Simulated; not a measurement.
# Which axis? Three views of LiTaO₃

LiTaO₃ in the trigonal space group R3c, with a = 5.192 Å and c = 13.922 Å. Cell and atoms were relaxed with PBE.

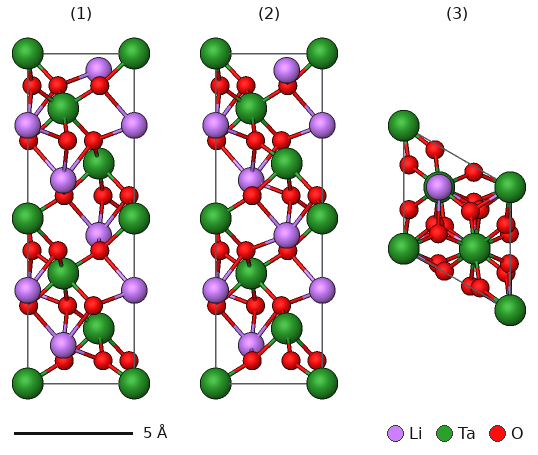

**Which panel looks down c?** Panel (3). Down c the outline of a hexagonal cell is a rhombus with angles of 60° and 120°, 5.19 Å on a side. The other two show rectangles of 4.50 by 13.92 Å, since a and b make an angle of 120° and so one of them is seen foreshortened.

Atoms that lie behind one another merge in such a view: the 46 balls drawn show at 36 places down a, 36 places down b and 24 places down c.

Cost of the run (cell relaxation, PBE, LiTaO3, 10 atoms, k-mesh 7×7×7, cutoff 420 eV): 97 s of wall time on 2 threads of Arm Neoverse V1, shared host.
